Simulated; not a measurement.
# SrCuB5: from a guess to a relaxed structure, part 2 of 3

The task: take a trial cell of SrCuB5 to zero force and stress.

DFT PBE, scalar-relativistic, plane waves, PAW. Earlier steps stand in the parts before.

### 3 Coarse relaxation

Edit input.yaml of step 2 so:

```diff
@@ -26 +26,6 @@
   eigenvalues: true
+relax:
+  adjacent_minimum: "off"
+  f_tol: 0.04
+  max_steps: 70
+  cell: { stress_tol: 0.4 }
```

Run with:

```
$ dft run input.yaml --threads 1 --pin off --max-ram 2048MiB --backend cpu --events-out ev --progress --plain --runs-dir out
```

Output:

```text
Warning: RAYON_NUM_THREADS=1 ignored (pool sized by the plan → 1); use --threads N
Engine: dft, x86_64-unknown-linux-gnu
Pseudopotentials: kind: paw
Pseudopotential: Sr, paw, valence charge 10, recommended cutoff 420 eV (normal), Sr.paw
Pseudopotential: Cu, paw, valence charge 19, recommended cutoff 420 eV (normal), Cu.paw
Pseudopotential: B, paw, valence charge 3, recommended cutoff 420 eV (normal), B.paw
Functional definition: PBE
  parameter kappa = 0.804
  parameter beta = 0.06672455060314922
  exchange = pbe_x(kappa = kappa, mu = beta*pi^2/3)
  correlation = pbe_c(beta = beta)
Crystal: 7 atoms, lattice volume = 76.938 Å³
Basis set: ecut = 420 eV, 1515 PW (Γ), exchange–correlation on 50×50×80 points (8 copies of the dense FFT grid, shifted against one another)
Bands: 29, of which v1, the nominal top of the filled ones, is band 22 counted from 1 (21 counted from 0)
Symmetry: 16 space group operations
Space group: P4/mmm (ITA 123), of the structure as read, at distance tolerance 4.3e-5 Å
k-points: 30 of 144
Non-local potential: Sr, projectors of the file, l = 0: 3, l = 1: 2, l = 2: 2
Non-local potential: Cu, projectors of the file, l = 0: 3, l = 1: 2, l = 2: 3, l = 3: 1
Non-local potential: B, projectors of the file, l = 0: 2, l = 1: 2, l = 2: 1
PAW form: soft (Blöchl's): semilocal exchange-correlation on the pseudo side does not see the compensation charge
PAW one-centre angular grid: Sr, 110 points (default); XC on 64 Gauss nodes
PAW one-centre angular grid: Cu, 590 points (default); XC on 64 Gauss nodes
PAW one-centre angular grid: B, 110 points (default); XC on 64 Gauss nodes
Initial density: superposition of atomic densities (neutral atoms: chi_scale 0, normalization atom), corrected by the library's trained network
Initial wavefunctions: pseudopotential atomic-orbital guess
Functional: x = pbe(κ = 0.804, μ = 0.2195149727645171), c = pbe(β = 0.06672455060314922)
SCF iter   1: F=—  HF=-10937.915727 eV  |F-HF|=—  |Δ(HF+E_count)|=         —  Δρ=9.12e-3  dr2=1.50e-1  ethr=1.77e-3  ⟨swp⟩=6.2  Hψ=4348  notcnv=0
preconditioner: auto → Kerker (q_TF=auto, 2.486 Å⁻¹)  [metal: Δε(μ)=0.003 eV  Ē_g=9.194 eV  σ=0.100 eV  W_gap=0.02  n_scr=20 (ndim 8)  ℏωp=24.7 eV  f_vac=0.000  D(μ)=2.54/eV (n_scr^D=20)]
SCF iter   2: F=—  HF=-10937.903096 eV  |F-HF|=—  |Δ(HF+E_count)|=   1.26e-2  Δρ=3.72e-3  dr2=5.16e-2  ethr=3.42e-4  ⟨swp⟩=1.7  Hψ=1150  notcnv=0  defer=8
SCF iter   3: F=—  HF=-10937.895795 eV  |F-HF|=—  |Δ(HF+E_count)|=   7.30e-3  Δρ=3.50e-3  dr2=1.33e-2  ethr=1.17e-4  ⟨swp⟩=2.3  Hψ=1125  notcnv=0  defer=9
SCF iter   4: F=—  HF=-10937.893995 eV  |F-HF|=—  |Δ(HF+E_count)|=   1.80e-3  Δρ=9.19e-4  dr2=8.28e-4  ethr=3.03e-5  ⟨swp⟩=2.2  Hψ=1078  notcnv=0  defer=9
SCF iter   5: F=—  HF=-10937.894031 eV  |F-HF|=—  |Δ(HF+E_count)|=   3.57e-5  Δρ=2.49e-4  dr2=1.25e-4  ethr=1.88e-6  ⟨swp⟩=2.3  Hψ=1190  notcnv=0  defer=9
SCF iter   6: F=—  HF=-10937.894051 eV  |F-HF|=—  |Δ(HF+E_count)|=   2.02e-5  Δρ=7.78e-5  dr2=8.97e-6  ethr=2.83e-7  ⟨swp⟩=2.0  Hψ=1239  notcnv=0  defer=9
SCF iter   7: F=—  HF=-10937.894046 eV  |F-HF|=—  |Δ(HF+E_count)|=   5.11e-6  Δρ=3.50e-5  dr2=1.34e-6  ethr=2.04e-8  ⟨swp⟩=2.0  Hψ=1263  notcnv=0  defer=22
SCF iter   8: F=—  HF=-10937.894047 eV  |F-HF|=—  |Δ(HF+E_count)|=   8.15e-7  Δρ=1.04e-5  dr2=1.21e-7  ethr=3.05e-9  ⟨swp⟩=2.0  Hψ=1243  notcnv=0  defer=22
SCF iter   9: F=-10937.894047 eV  HF=-10937.894047 eV  |F-HF|=6.72e-9  |Δ(HF+E_count)|=   4.54e-8  Δρ=3.21e-6  dr2=8.59e-9  ethr=2.27e-10  ⟨swp⟩=9.2  Hψ=4179  notcnv=0
SCF 1 converged in 9 iterations: F = -10937.894047 eV  dr2 = 8.59e-9
relax step   1: F+E_penalty+E_count = -10937.89404672 eV  Δ(F+E_penalty+E_count) = +0.000e0 eV  max|allowed force component| = 1.575e0 eV/Å  Δτ_max = 0.0000 Å  P = +4.154 GPa  Ω = 76.938 Å³  (9 SCF iters, dr2 threshold 1.00e-7 eV, accepted)
Crystal: 7 atoms, lattice volume = 82.062 Å³
Basis set: ecut = 420 eV, 1595 PW (Γ), exchange–correlation on 50×50×80 points (8 copies of the dense FFT grid, shifted against one another)
Initial density: handed on by an earlier stage of this run
Initial wavefunctions: those handed on with the density
iter 1 solved again at ethr=2.83e-3 eV; its pass at ethr=3.10e-3 eV (dr2=1.24e0 eV) is discarded
SCF iter   1: F=—  HF=-10938.844637 eV  |F-HF|=—  |Δ(HF+E_count)|=         —  Δρ=2.86e-2  dr2=1.25e0  ethr=2.83e-3  ⟨swp⟩=1.1  Hψ=4887  notcnv=0
preconditioner: auto → Kerker (q_TF=auto, 2.459 Å⁻¹)  [metal: Δε(μ)=0.023 eV  Ē_g=9.107 eV  σ=0.100 eV  W_gap=0.13  n_scr=20 (ndim 8)  ℏωp=23.9 eV  f_vac=0.000  D(μ)=3.65/eV (n_scr^D=36)]
SCF iter   2: F=—  HF=-10938.725644 eV  |F-HF|=—  |Δ(HF+E_count)|=   1.19e-1  Δρ=8.81e-3  dr2=2.80e-1  ethr=2.83e-3  ⟨swp⟩=2.0  Hψ=1059  notcnv=0
SCF iter   3: F=—  HF=-10938.680481 eV  |F-HF|=—  |Δ(HF+E_count)|=   4.52e-2  Δρ=6.79e-3  dr2=1.17e-1  ethr=6.36e-4  ⟨swp⟩=2.1  Hψ=1543  notcnv=0  defer=29
SCF iter   4: F=—  HF=-10938.663691 eV  |F-HF|=—  |Δ(HF+E_count)|=   1.68e-2  Δρ=3.01e-3  dr2=6.45e-3  ethr=2.65e-4  ⟨swp⟩=2.1  Hψ=1040  notcnv=0  defer=29
SCF iter   5: F=—  HF=-10938.662858 eV  |F-HF|=—  |Δ(HF+E_count)|=   8.33e-4  Δρ=1.05e-3  dr2=8.88e-4  ethr=1.47e-5  ⟨swp⟩=2.1  Hψ=1251  notcnv=0  defer=40
SCF iter   6: F=—  HF=-10938.662902 eV  |F-HF|=—  |Δ(HF+E_count)|=   4.43e-5  Δρ=2.24e-4  dr2=7.09e-5  ethr=2.02e-6  ⟨swp⟩=2.1  Hψ=1100  notcnv=0  defer=40
SCF iter   7: F=—  HF=-10938.662922 eV  |F-HF|=—  |Δ(HF+E_count)|=   1.99e-5  Δρ=5.81e-5  dr2=4.19e-6  ethr=1.61e-7  ⟨swp⟩=2.0  Hψ=1279  notcnv=0  defer=47
SCF iter   8: F=—  HF=-10938.662925 eV  |F-HF|=—  |Δ(HF+E_count)|=   2.43e-6  Δρ=3.43e-5  dr2=1.23e-6  ethr=1.59e-9  ⟨swp⟩=10.6  Hψ=4713  notcnv=0
SCF iter   9: F=-10938.662925 eV  HF=-10938.662925 eV  |F-HF|=9.41e-8  |Δ(HF+E_count)|=   2.11e-7  Δρ=9.76e-6  dr2=9.37e-8  ethr=1.59e-9  ⟨swp⟩=5.1  Hψ=3293  notcnv=0
SCF 2 converged in 9 iterations: F = -10938.662925 eV  dr2 = 9.37e-8
relax step   2: F+E_penalty+E_count = -10938.66292486 eV  Δ(F+E_penalty+E_count) = -7.689e-1 eV  max|allowed force component| = 1.273e0 eV/Å  Δτ_max = 0.1400 Å  P = -1.720 GPa  Ω = 82.062 Å³  energy of the carried Pulay correction = -4.124e-3 eV  (9 SCF iters, dr2 threshold 7.00e-7 eV, accepted)
Crystal: 7 atoms, lattice volume = 83.958 Å³
Basis set: ecut = 420 eV, 1627 PW (Γ), exchange–correlation on 50×50×80 points (8 copies of the dense FFT grid, shifted against one another)
SCF iter   1: F=—  HF=-10939.844126 eV  |F-HF|=—  |Δ(HF+E_count)|=         —  Δρ=3.88e-2  dr2=2.96e0  ethr=3.10e-3  ⟨swp⟩=8.4  Hψ=4034  notcnv=0  defer=2
preconditioner: auto → Kerker (q_TF=auto, 2.450 Å⁻¹)  [metal: Δε(μ)=0.019 eV  Ē_g=9.043 eV  σ=0.100 eV  W_gap=0.10  n_scr=20 (ndim 8)  ℏωp=23.6 eV  f_vac=0.000  D(μ)=3.06/eV (n_scr^D=20)]
SCF iter   2: F=—  HF=-10939.501287 eV  |F-HF|=—  |Δ(HF+E_count)|=   3.43e-1  Δρ=1.97e-2  dr2=8.62e-1  ethr=3.10e-3  ⟨swp⟩=2.1  Hψ=1247  notcnv=0  defer=47
SCF iter   3: F=—  HF=-10939.362703 eV  |F-HF|=—  |Δ(HF+E_count)|=   1.39e-1  Δρ=1.19e-2  dr2=9.07e-2  ethr=1.96e-3  ⟨swp⟩=2.3  Hψ=1310  notcnv=0  defer=52
SCF iter   4: F=—  HF=-10939.344238 eV  |F-HF|=—  |Δ(HF+E_count)|=   1.85e-2  Δρ=3.87e-3  dr2=1.37e-2  ethr=2.06e-4  ⟨swp⟩=2.0  Hψ=1605  notcnv=0  defer=52
SCF iter   5: F=—  HF=-10939.344304 eV  |F-HF|=—  |Δ(HF+E_count)|=   6.56e-5  Δρ=2.33e-3  dr2=1.30e-2  ethr=3.11e-5  ⟨swp⟩=2.0  Hψ=1000  notcnv=0  defer=52
SCF iter   6: F=—  HF=-10939.343362 eV  |F-HF|=—  |Δ(HF+E_count)|=   9.42e-4  Δρ=1.38e-3  dr2=4.46e-3  ethr=2.96e-5  ⟨swp⟩=1.0  Hψ=817  notcnv=0  defer=52
SCF iter   7: F=—  HF=-10939.342962 eV  |F-HF|=—  |Δ(HF+E_count)|=   4.00e-4  Δρ=5.29e-4  dr2=6.30e-4  ethr=1.01e-5  ⟨swp⟩=1.0  Hψ=817  notcnv=0  defer=52
SCF iter   8: F=—  HF=-10939.342947 eV  |F-HF|=—  |Δ(HF+E_count)|=   1.52e-5  Δρ=1.27e-4  dr2=3.09e-5  ethr=1.43e-6  ⟨swp⟩=1.2  Hψ=846  notcnv=0  defer=52
SCF iter   9: F=—  HF=-10939.342946 eV  |F-HF|=—  |Δ(HF+E_count)|=   1.32e-6  Δρ=2.14e-5  dr2=8.82e-7  ethr=7.03e-8  ⟨swp⟩=1.6  Hψ=855  notcnv=0  defer=52
SCF iter  10: F=-10939.342946 eV  HF=-10939.342946 eV  |F-HF|=1.39e-9  |Δ(HF+E_count)|=   1.50e-7  Δρ=3.86e-6  dr2=1.92e-8  ethr=1.59e-9  ⟨swp⟩=11.2  Hψ=4153  notcnv=0
the search or the solves at the SCF's close seem to have found levels that the self-consistency loop had missed (the run counts 2). By its estimate they hold under 1e-12 electrons; where the run keeps them, the occupations were computed again with them
SCF 3 converged in 10 iterations: F = -10939.342946 eV  dr2 = 1.92e-8
relax step   3: F+E_penalty+E_count = -10939.34294597 eV  Δ(F+E_penalty+E_count) = -6.800e-1 eV  max|allowed force component| = 2.985e-1 eV/Å  Δτ_max = 0.1950 Å  P = +3.912 GPa  Ω = 83.958 Å³  energy of the carried Pulay correction = -5.583e-3 eV  (10 SCF iters, dr2 threshold 7.00e-7 eV, accepted)
Crystal: 7 atoms, lattice volume = 85.431 Å³
Basis set: ecut = 420 eV, 1707 PW (Γ), exchange–correlation on 50×50×80 points (8 copies of the dense FFT grid, shifted against one another)
iter 1 solved again at ethr=1.76e-4 eV; its pass at ethr=3.10e-3 eV (dr2=7.74e-2 eV) is discarded
SCF iter   1: F=—  HF=-10939.383748 eV  |F-HF|=—  |Δ(HF+E_count)|=         —  Δρ=1.04e-2  dr2=7.85e-2  ethr=1.76e-4  ⟨swp⟩=1.2  Hψ=4565  notcnv=0
preconditioner: auto → Kerker (q_TF=auto, 2.443 Å⁻¹)  [metal: Δε(μ)=0.004 eV  Ē_g=8.988 eV  σ=0.100 eV  W_gap=0.02  n_scr=20 (ndim 8)  ℏωp=23.4 eV  f_vac=0.000  D(μ)=4.03/eV (n_scr^D=36)]
SCF iter   2: F=—  HF=-10939.372208 eV  |F-HF|=—  |Δ(HF+E_count)|=   1.15e-2  Δρ=3.02e-3  dr2=9.58e-3  ethr=1.76e-4  ⟨swp⟩=2.1  Hψ=1243  notcnv=0
SCF iter   3: F=—  HF=-10939.369100 eV  |F-HF|=—  |Δ(HF+E_count)|=   3.11e-3  Δρ=2.15e-3  dr2=4.15e-3  ethr=2.18e-5  ⟨swp⟩=2.3  Hψ=1323  notcnv=0
SCF iter   4: F=—  HF=-10939.368355 eV  |F-HF|=—  |Δ(HF+E_count)|=   7.45e-4  Δρ=3.86e-4  dr2=1.01e-4  ethr=9.43e-6  ⟨swp⟩=2.5  Hψ=1207  notcnv=0
SCF iter   5: F=—  HF=-10939.368429 eV  |F-HF|=—  |Δ(HF+E_count)|=   7.36e-5  Δρ=6.72e-5  dr2=6.16e-6  ethr=2.29e-7  ⟨swp⟩=2.2  Hψ=1354  notcnv=0
SCF iter   6: F=—  HF=-10939.368433 eV  |F-HF|=—  |Δ(HF+E_count)|=   4.31e-6  Δρ=4.23e-5  dr2=2.87e-6  ethr=1.59e-9  ⟨swp⟩=7.3  Hψ=4352  notcnv=0
SCF iter   7: F=-10939.368433 eV  HF=-10939.368434 eV  |F-HF|=4.55e-8  |Δ(HF+E_count)|=   6.32e-7  Δρ=1.01e-5  dr2=1.84e-7  ethr=1.59e-9  ⟨swp⟩=3.2  Hψ=3430  notcnv=0
SCF 4 converged in 7 iterations: F = -10939.368433 eV  dr2 = 1.84e-7
relax step   4: F+E_penalty+E_count = -10939.36843348 eV  Δ(F+E_penalty+E_count) = -2.549e-2 eV  max|allowed force component| = 2.235e-1 eV/Å  Δτ_max = 0.0210 Å  P = +0.610 GPa  Ω = 85.431 Å³  energy of the carried Pulay correction = -6.694e-3 eV  (7 SCF iters, dr2 threshold 7.00e-7 eV, accepted)
Crystal: 7 atoms, lattice volume = 86.989 Å³
Basis set: ecut = 420 eV, 1739 PW (Γ), exchange–correlation on 50×50×80 points (8 copies of the dense FFT grid, shifted against one another)
iter 1 solved again at ethr=6.12e-4 eV; its pass at ethr=3.10e-3 eV (dr2=2.69e-1 eV) is discarded
SCF iter   1: F=—  HF=-10939.415742 eV  |F-HF|=—  |Δ(HF+E_count)|=         —  Δρ=1.38e-2  dr2=2.71e-1  ethr=6.12e-4  ⟨swp⟩=1.3  Hψ=4705  notcnv=0
preconditioner: auto → Kerker (q_TF=auto, 2.435 Å⁻¹)  [metal: Δε(μ)=0.021 eV  Ē_g=8.902 eV  σ=0.100 eV  W_gap=0.12  n_scr=20 (ndim 8)  ℏωp=23.2 eV  f_vac=0.000  D(μ)=3.55/eV (n_scr^D=36)]
SCF iter   2: F=—  HF=-10939.391579 eV  |F-HF|=—  |Δ(HF+E_count)|=   2.42e-2  Δρ=3.37e-3  dr2=4.38e-2  ethr=6.12e-4  ⟨swp⟩=2.0  Hψ=1029  notcnv=0
SCF iter   3: F=—  HF=-10939.384962 eV  |F-HF|=—  |Δ(HF+E_count)|=   6.62e-3  Δρ=2.44e-3  dr2=1.43e-2  ethr=9.96e-5  ⟨swp⟩=2.0  Hψ=1167  notcnv=0  defer=1
SCF iter   4: F=—  HF=-10939.383486 eV  |F-HF|=—  |Δ(HF+E_count)|=   1.48e-3  Δρ=1.09e-3  dr2=7.41e-4  ethr=3.26e-5  ⟨swp⟩=1.3  Hψ=928  notcnv=0  defer=1
SCF iter   5: F=—  HF=-10939.383529 eV  |F-HF|=—  |Δ(HF+E_count)|=   4.33e-5  Δρ=6.73e-4  dr2=7.93e-4  ethr=1.68e-6  ⟨swp⟩=2.0  Hψ=1255  notcnv=0  defer=1
SCF iter   6: F=—  HF=-10939.383449 eV  |F-HF|=—  |Δ(HF+E_count)|=   8.01e-5  Δρ=8.80e-5  dr2=1.55e-5  ethr=1.68e-6  ⟨swp⟩=1.0  Hψ=820  notcnv=0  defer=1
SCF iter   7: F=—  HF=-10939.383518 eV  |F-HF|=—  |Δ(HF+E_count)|=   6.85e-5  Δρ=1.08e-4  dr2=1.35e-5  ethr=3.51e-8  ⟨swp⟩=2.0  Hψ=1171  notcnv=0  defer=1
SCF iter   8: F=—  HF=-10939.383517 eV  |F-HF|=—  |Δ(HF+E_count)|=   6.02e-7  Δρ=6.44e-5  dr2=4.79e-6  ethr=3.07e-8  ⟨swp⟩=1.0  Hψ=819  notcnv=0  defer=1
SCF iter   9: F=-10939.383516 eV  HF=-10939.383517 eV  |F-HF|=6.30e-7  |Δ(HF+E_count)|=   3.94e-7  Δρ=2.15e-5  dr2=5.72e-7  ethr=1.59e-9  ⟨swp⟩=7.1  Hψ=3821  notcnv=0
SCF 5 converged in 9 iterations: F = -10939.383516 eV  dr2 = 5.72e-7
relax step   5: F+E_penalty+E_count = -10939.38351592 eV  Δ(F+E_penalty+E_count) = -1.508e-2 eV  max|allowed force component| = 1.648e-2 eV/Å  Δτ_max = 0.0154 Å  P = +0.069 GPa  Ω = 86.989 Å³  energy of the carried Pulay correction = -7.847e-3 eV  (9 SCF iters, dr2 threshold 7.00e-7 eV, accepted)
Basis set: ecut = 420 eV, 1739 PW (Γ), exchange–correlation on 54×54×80 points (8 copies of the dense FFT grid, shifted against one another)
Initial wavefunctions: pseudopotential atomic-orbital guess (no wavefunctions were taken with the density)
iter 1 solved again at ethr=5.59e-7 eV; its pass at ethr=3.10e-3 eV (dr2=2.46e-4 eV) is discarded
SCF iter   1: F=—  HF=-10939.394138 eV  |F-HF|=—  |Δ(HF+E_count)|=         —  Δρ=9.47e-4  dr2=2.30e-5  ethr=5.59e-7  ⟨swp⟩=3.3  Hψ=6789  notcnv=0
preconditioner: auto → Kerker (q_TF=auto, 2.435 Å⁻¹)  [metal: Δε(μ)=0.046 eV  Ē_g=8.855 eV  σ=0.100 eV  W_gap=0.25  n_scr=20 (ndim 8)  ℏωp=23.2 eV  f_vac=0.000  D(μ)=4.44/eV (n_scr^D=36)]
SCF iter   2: F=—  HF=-10939.396619 eV  |F-HF|=—  |Δ(HF+E_count)|=   2.48e-3  Δρ=4.95e-4  dr2=1.16e-5  ethr=5.23e-8  ⟨swp⟩=2.0  Hψ=1275  notcnv=0
SCF iter   3: F=—  HF=-10939.397455 eV  |F-HF|=—  |Δ(HF+E_count)|=   8.36e-4  Δρ=8.62e-5  dr2=2.14e-6  ethr=2.63e-8  ⟨swp⟩=2.0  Hψ=1260  notcnv=0
SCF iter   4: F=—  HF=-10939.397473 eV  |F-HF|=—  |Δ(HF+E_count)|=   1.80e-5  Δρ=6.87e-6  dr2=2.57e-8  ethr=4.86e-9  ⟨swp⟩=2.0  Hψ=1451  notcnv=0
SCF iter   5: F=—  HF=-10939.397473 eV  |F-HF|=—  |Δ(HF+E_count)|=   8.55e-9  Δρ=5.43e-6  dr2=1.51e-8  ethr=5.84e-11  ⟨swp⟩=2.0  Hψ=1535  notcnv=0
SCF iter   6: F=-10939.397473 eV  HF=-10939.397473 eV  |F-HF|=1.02e-9  |Δ(HF+E_count)|=   5.51e-8  Δρ=1.02e-6  dr2=1.34e-9  ethr=1.02e-11  ⟨swp⟩=2.7  Hψ=3155  notcnv=0
SCF 6 converged in 6 iterations: F = -10939.397473 eV  dr2 = 1.34e-9
relax step   6: F+E_penalty+E_count = -10939.39747290 eV  Δ(F+E_penalty+E_count) = -1.396e-2 eV  max|allowed force component| = 2.038e-2 eV/Å  Δτ_max = 0.0000 Å  P = +0.261 GPa  Ω = 86.989 Å³  stress off target by 3.87e-1 GPa  SCF on the basis re-selected at this cell (its energy is not comparable with the rows above)  (6 SCF iters)
basis re-selected at this cell: Δ(F+E_penalty+E_count) = -1.396e-2 eV, ΔP = +0.192 GPa vs the last step (what re-selecting the basis moved, of the pressure what is left beyond the Pulay correction that the steps carried, after the strain that the cell walked since its last selection, with what the two solves' SCF thresholds leave and, on support functions, any second-order correction that the steps lacked; it is no measure of the basis error at this ecutwfc). The dense FFT grid was sized anew with the basis: this SCF ran on 27×27×40 points, the steps before it on 25×25×40, so part of this shift can come from that change (see relax.cell in the input reference). This SCF's stress stands 3.87e-1 GPa from its target on what of the cell is left free (relax.cell.stress_tol is 4.00e-1 GPa) and its largest allowed force component is 2.04e-2 eV/Å (relax.f_tol is 4.00e-2 eV/Å): within both
SCF converged after 6 iterations
Free energy (F): -10939.397473 eV
Harris-Foulkes:  -10939.397473 eV  (|F-HF|=1.02e-9)
Internal energy: -10939.375256 eV  (E = F + TS)
E sigma→0 (E₀):  -10939.386365 eV
Entropy (-TS):   -0.022216 eV (-3.174 meV/atom)
Fermi energy:    8.761752 eV
--- Per-component energies (eV) ---
  E_band       = -552.630582
  E_kinetic    = 755.751656
  E_local      = -7001.762440  (includes V_loc(G=0)·N_el)
  E_nonlocal   = 647.089613
  E_hartree    = 2994.757177
  E_xc         = -415.957917
  E_vxc        = -458.637882  (∫ρ·V_xc dr)
  E_paw        = -4738.546181  (= ΣΔE_a)
  E_vpaw       = -484.584356  (= ΣTr[D̂ρ^β])
  E_aug_tail   = 0.000279  (compensation charges beyond the density's cutoff)
  E_ewald      = -3180.707442
  E_smearing   = -0.022216  (= −TS)
  E_closure    = -0.000000  (closes the sum)
  Σ components = -10939.397473   (vs F -10939.397473, Δ=0.00e0)
--- Forces (eV/Å), atoms counted from 1 ---
  atom   1  Sr     0.00000000    -0.00000000     0.00000000
  atom   2  Cu    -0.00000000     0.00000000     0.00000000
  atom   3  B      0.00000000     0.00000000     0.02037925
  atom   4  B      0.00000000     0.00000000    -0.02037925
  atom   5  B     -0.00000000     0.00000000     0.02037925
  atom   6  B      0.00000000     0.00000000    -0.02037925
  atom   7  B     -0.00000000    -0.00000000     0.00000000
  max |Σ_I F_I| component: 2.08e-17 eV/Å
--- Stress (GPa, compression-positive) ---
        0.198001       0.000000       0.000000
        0.000000       0.198001       0.000000
        0.000000       0.000000       0.387403
  P = ⅓ Tr σ = 0.2611 GPa (2.611 kbar)
--- Band table (eV; the first three rows and the last of 30) ---
  k-point 0: bands = ["-105.5668", "-62.9344", "-62.9344", "-62.8562", "-23.8950", "-6.5041", "-6.0408", "-6.0408", "-2.9224", "0.8491", "2.2568", "3.3115", "3.7486", "3.7486", "4.3674", "4.4082", "5.4975", "5.4975", "6.9631", "8.4751", "8.7154", "9.5124", "10.3567", "10.3567", "10.4596", "10.4596", "11.3953", "12.2446", "12.2446"]
  k-point 1: bands = ["-105.5668", "-62.9344", "-62.9344", "-62.8562", "-23.8946", "-6.5695", "-6.0404", "-6.0404", "-2.7029", "0.8550", "1.4456", "3.7852", "3.7852", "4.1174", "4.4085", "4.6935", "5.3971", "5.3971", "7.0041", "7.7292", "8.3167", "9.6879", "9.8366", "9.8366", "11.4206", "11.4206", "11.9413", "12.1506", "12.1506"]
  k-point 2: bands = ["-105.5668", "-62.9344", "-62.9344", "-62.8562", "-23.8942", "-6.6308", "-6.0400", "-6.0400", "-2.4597", "0.8608", "0.9186", "3.8256", "3.8256", "4.3472", "4.4088", "5.2947", "5.2947", "5.7043", "6.9733", "7.1089", "7.3340", "9.7154", "9.7154", "10.3122", "11.5408", "11.5408", "12.3400", "12.8098", "12.8098"]
  k-point 29: bands = ["-105.5668", "-62.9345", "-62.9345", "-62.8563", "-23.8450", "-6.4448", "-6.4448", "-6.3803", "0.1301", "0.1301", "2.5589", "2.8363", "3.0714", "3.4115", "3.4115", "3.5369", "4.6468", "6.2258", "6.5016", "6.7741", "6.7741", "7.6938", "7.6938", "10.7733", "11.5663", "11.6975", "11.6975", "13.4379", "14.0055"]
--- Relaxed structure (5 steps of the walk, 5 accepted, 1 SCFs on fresh bases) ---
  F+E_penalty+E_count = -10939.39747290 eV   max|allowed force component| = 2.038e-2 eV/Å   (the final SCF, on the basis selected at the relaxed cell)
  cell:  # Å, volume = 86.9893 Å³
    - [3.8762072524834426, 1.9962803829190374e-33, 0.0]
    - [1.9962803829190374e-33, 3.8762072524834426, 0.0]
    - [0.0, 0.0, 5.7896464179292915]
  atoms:
    - { symbol: Sr, position: [-1.5914310045460497e-35, 4.095594496993511e-36, 8.69456920061362e-19] }
    - { symbol: Cu, position: [-2.8084076550812625e-36, -2.4573566981961057e-36, 0.5] }
    - { symbol: B, position: [-4.446645453878667e-36, 0.5, 0.3511850941182441] }
    - { symbol: B, position: [-1.0999596649068286e-35, 0.5, 0.6488149058817559] }
    - { symbol: B, position: [0.5, -1.638237798797426e-36, 0.3511850941182441] }
    - { symbol: B, position: [0.5, -5.733832295790927e-36, 0.6488149058817559] }
    - { symbol: B, position: [0.5, 0.5, 8.69456920061362e-19] }
```

It took 9.3 s on 1 thread of AMD EPYC 9R45 (Zen 5), shared host; peak memory 0.46 GiB.

Relaxation path:

| step | E - E(step 1) (eV/cell) | largest force component (eV/Å) | pressure (GPa) | volume (Å³) |
| --- | --- | --- | --- | --- |
| 1 | 0.0000 | 1.5747 | 4.15 | 76.94 |
| 2 | -0.7689 | 1.2731 | -1.72 | 82.06 |
| 3 | -1.4489 | 0.2985 | 3.91 | 83.96 |
| 4 | -1.4744 | 0.2235 | 0.61 | 85.43 |
| 5 | -1.4895 | 0.0165 | 0.07 | 86.99 |
| 6 | -1.5034 | 0.0204 | 0.26 | 86.99 |

Step 1 is the start. Step 6 repeats the geometry before it on a plane-wave basis chosen anew for that cell, so its energy need not be comparable with the rows above.

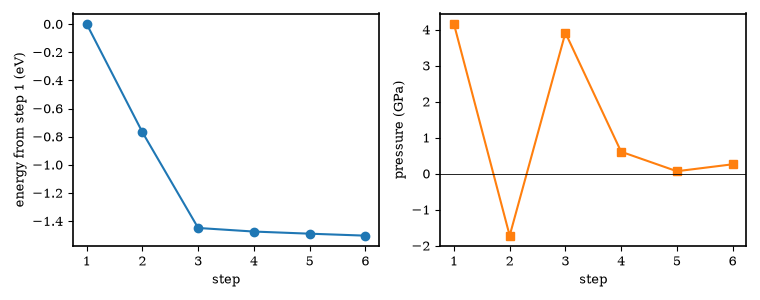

Energy and pressure along the relaxation.

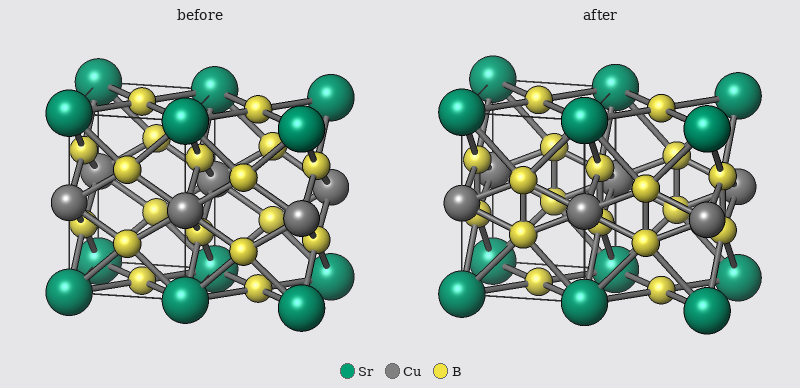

The structure before (left) and after (right) the relaxation, drawn at the same scale.

|  | before | after | change |
| --- | --- | --- | --- |
| a (Å) | 3.674 | 3.876 | +5.5 % |
| b (Å) | 3.674 | 3.876 | +5.5 % |
| c (Å) | 5.701 | 5.790 | +1.6 % |
| volume (Å³/atom) | 10.99 | 12.43 | +13.1 % |
| shortest distance (Å) | 2.182 | 1.723 | -21.0 % |
| space group (0.01 Å) | P4/mmm | P4/mmm | same |

The run keeps the 16 symmetry operations of the start, so it could not have lowered the symmetry.

(Continued in part 3 of 3.)
